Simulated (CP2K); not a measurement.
TaN

Input

```
&GLOBAL
  PROJECT tan_scf
  RUN_TYPE ENERGY_FORCE
  PRINT_LEVEL LOW
&END GLOBAL
&FORCE_EVAL
  METHOD QS
  STRESS_TENSOR ANALYTICAL
  &DFT
    BASIS_SET_FILE_NAME BASIS_MOLOPT_UZH
    POTENTIAL_FILE_NAME POTENTIAL_UZH
    &MGRID
      CUTOFF 450
      REL_CUTOFF 60
      NGRIDS 4
    &END MGRID
    &QS
      METHOD GPW
      EPS_DEFAULT 1.0E-10
    &END QS
    &KPOINTS
      SCHEME MONKHORST-PACK 10 10 9
      GAMMA_CENTERED T
      SYMMETRY T
      SYMMETRY_BACKEND SPGLIB
    &END KPOINTS
    &SCF
      SCF_GUESS ATOMIC
      EPS_SCF 1.0E-6
      MAX_SCF 100
      ADDED_MOS 13
      CHOLESKY OFF
      EPS_EIGVAL 1.0E-7
      &DIAGONALIZATION ON
        ALGORITHM STANDARD
      &END DIAGONALIZATION
      &MIXING ON
        METHOD BROYDEN_MIXING
        ALPHA 0.4
        BETA 1.5
        NBUFFER 8
      &END MIXING
      &SMEAR ON
        METHOD FERMI_DIRAC
        ELECTRONIC_TEMPERATURE 580.23
      &END SMEAR
    &END SCF
    &XC
      &XC_FUNCTIONAL
        &GGA_X_PBE_SOL
        &END GGA_X_PBE_SOL
        &GGA_C_PBE_SOL
        &END GGA_C_PBE_SOL
      &END XC_FUNCTIONAL
    &END XC
    &PRINT
      &KPOINTS ON
      &END KPOINTS
      &MULLIKEN ON
      &END MULLIKEN
      &MO ON
        ENERGIES T
        OCCUPATION_NUMBERS T
        &EACH
          QS_SCF 0
        &END EACH
        ADD_LAST NUMERIC
      &END MO
      &LOWDIN ON
      &END LOWDIN
      &HIRSHFELD ON
        SHAPE_FUNCTION DENSITY
      &END HIRSHFELD
      &E_DENSITY_CUBE ON
        STRIDE 1
      &END E_DENSITY_CUBE
      &V_HARTREE_CUBE ON
        STRIDE 1
      &END V_HARTREE_CUBE
      &ELF_CUBE ON
        STRIDE 1
      &END ELF_CUBE
    &END PRINT
  &END DFT
  &SUBSYS
    &CELL
      ABC 2.9380000000 2.9380000000 2.8830000000
      ALPHA_BETA_GAMMA 90.0000000000 90.0000000000 120.0000000002
      PERIODIC XYZ
    &END CELL
    &COORD
      SCALED
      Ta  0.0000000000 0.0000000000 0.5000000000
      N   0.6666666667 0.3333333333 0.0000000000
    &END COORD
    &KIND Ta
      BASIS_SET TZVP-MOLOPT-PBE-GTH-q13
      POTENTIAL GTH-PBE-q13
    &END KIND
    &KIND N
      BASIS_SET TZVP-MOLOPT-PBE-GTH-q5
      POTENTIAL GTH-PBE-q5
    &END KIND
    &PRINT
      &ATOMIC_COORDINATES ON
      &END ATOMIC_COORDINATES
      &CELL ON
      &END CELL
    &END PRINT
  &END SUBSYS
  &PRINT
    &FORCES ON
    &END FORCES
    &STRESS_TENSOR ON
    &END STRESS_TENSOR
  &END PRINT
&END FORCE_EVAL
```

Launched as:

```sh
OMP_NUM_THREADS=1 cp2k.psmp -i tan_scf.inp -o tan_scf.out
```

Below, planes, directions and counts refer to the conventional cell (a = 2.94 Å, b = 2.94 Å, c = 2.88 Å, α = 90.00°, β = 90.00°, γ = 120.00°).

Space group P-6m2; computed pressure about −6 GPa in this cell.

These are results of Kohn-Sham DFT of a periodic cell, PBEsol, GTH-PBE with UZH-TZVP basis (CP2K 2026.2), not measurements.

**What can the converged valence pseudo-density and electron localisation function tell about the bonding?**

Ta–N (2.23 Å): ρ is about 0.54 e/Å³ halfway; the ELF peaks at about 0.85 in the valence shell of N, 0.6 Å from its nucleus, and is about 0.20 at the midpoint; no localised pair shows between them.
Ta–Ta (2.88 Å): ρ is about 0.23 e/Å³ halfway; the ELF is about 0.25 at the midpoint (no shared electron pair shows on this line).
The ELF has a maximum of about 0.80 in the space between the atoms, on no atom or two-centre bond.

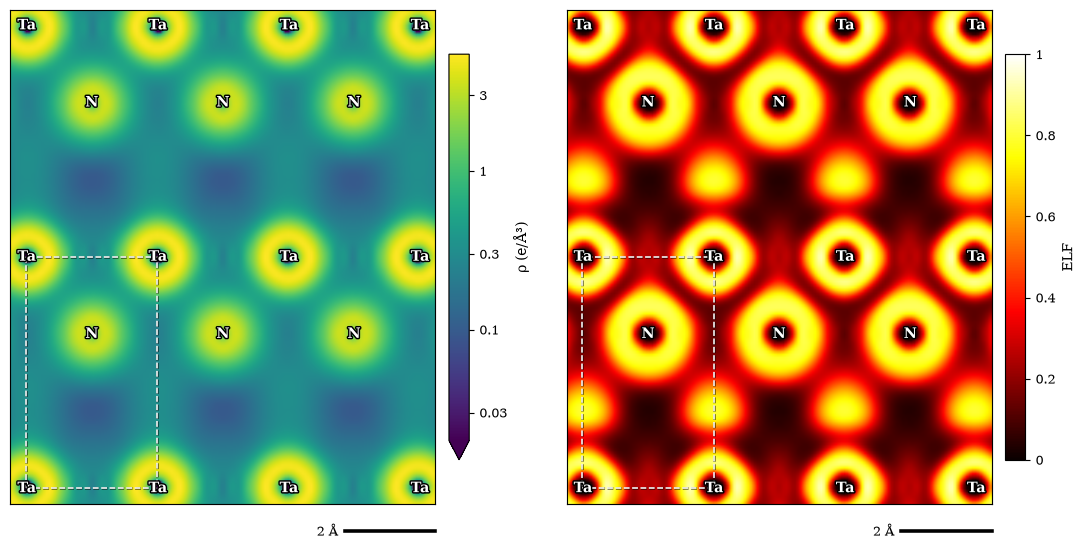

Computed valence pseudo-density and electron localisation function on the (110) plane of the conventional cell, in this order. 

Run time: the PBEsol single point behind this (2 atoms in its input) took 90 s of wall time on one thread of Intel Xeon 6975P-C (Granite Rapids). The host was shared with other jobs, which can slow a run.
